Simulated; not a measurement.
# Single-point calculation of CH$_{5}$O (charge +1)

The run: single-point calculation of CH$_{5}$O, charge +1, SMILES C[OH2+]. Method and program: RKS PBE0-D4/def2-TZVPP.

The geometry is a minimum found at another level. The geometry comes from this level: PBE0-D4/def2-TZVP.

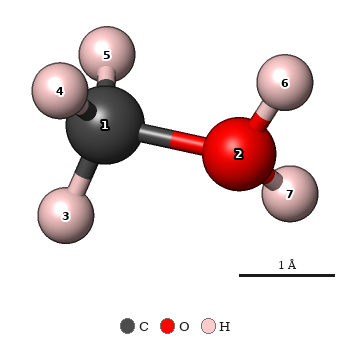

**Figure 1.** The structure as given in the input (ball-and-stick view, seen at a tilt; atoms are numbered from 1 in the order of the input).

## Input file
```yaml
crystal:
  periodic: [false, false, false]
  atoms:
    - {symbol: C, position_ang: [-0.310228, -0.443639, -0.333129]}
    - {symbol: O, position_ang: [0.309307, 0.508665, 0.643170]}
    - {symbol: H, position_ang: [-0.013378, -1.429728, 0.011584]}
    - {symbol: H, position_ang: [-1.380674, -0.292554, -0.229988]}
    - {symbol: H, position_ang: [0.059854, -0.210085, -1.328215]}
    - {symbol: H, position_ang: [0.058861, 1.440430, 0.510242]}
    - {symbol: H, position_ang: [1.276249, 0.426921, 0.726346]}
basis:
  gaussian: {orbitals: def2-TZVPP}
total_charge: 1
hamiltonian: {xc: pbe0, dispersion: d4}
output: {orbitals: {seedname: orbitals}}
```

Launched with:
```bash
dft run in.yaml --threads 2 --pin off --events-out ev --progress --plain --max-ram 4352MiB
```

## Output
```
Functional definition: PBE0
  name "PBE0"
  cite "Adamo & Barone, J. Chem. Phys. 110, 6158 (1999) doi:10.1063/1.478522"
  cite "Perdew, Burke & Ernzerhof, Phys. Rev. Lett. 77, 3865 (1996) doi:10.1103/PhysRevLett.77.3865"
  parent pbe
  parameter a = 0.25
  parameter kappa = 0.804
  parameter beta = 0.06672455060314922
  exchange = (1 - a)*pbe_x(kappa = kappa, mu = beta*pi^2/3) + a*exact_x
  correlation = pbe_c(beta = beta)
626 factors; their error is unknown
mean field evaluation 1: about -3144.4200 eV, gradient 7.9e1 eV
mean field evaluation 2: about -3138.6088 eV, gradient 9.6e1 eV
mean field evaluation 4: about -3154.8488 eV, gradient 4.2e0 eV
mean field evaluation 8: about -3154.8803 eV, gradient 3.0e-2 eV
mean field -3154.88031479 eV, -115.9397131138 hartree, gradient 1.4e-5 eV, S^2 0.000000; 0 other end points of the search recorded, 0 dependent functions left out
reference -3154.88033576 eV, -115.9397138847 hartree; 9, 9 occupied and 123, 123 virtual orbitals, 626 factors
Total energy: -3154.91017728 eV, -115.9408105401 hartree
```

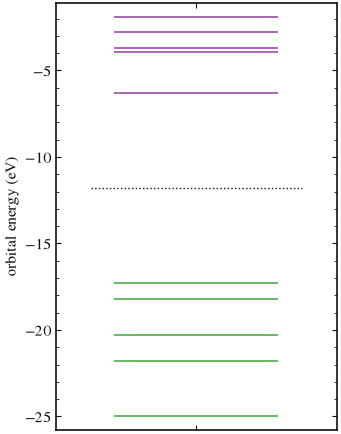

**Figure 2.** Orbital energies near the frontier; the dotted line parts filled from empty levels, and levels within 0.02 eV of each other stand side by side. Highest filled −17.31 eV, lowest empty −6.29 eV, 11.02 eV apart.

## Summary

```csv
quantity,value
outcome,converged
total energy,−3154.9102 eV
mean-field energy,−3154.8803 eV
dispersion energy,−0.0298 eV
SCF solution under orbital rotations,stable
HOMO,−17.31 eV
LUMO,−6.29 eV
hardware,"2 threads of Arm Neoverse V1, 95 GiB of memory available, shared host"
wall time,1 s (CPU time 1.9 s)
peak memory,0.16 GiB
```
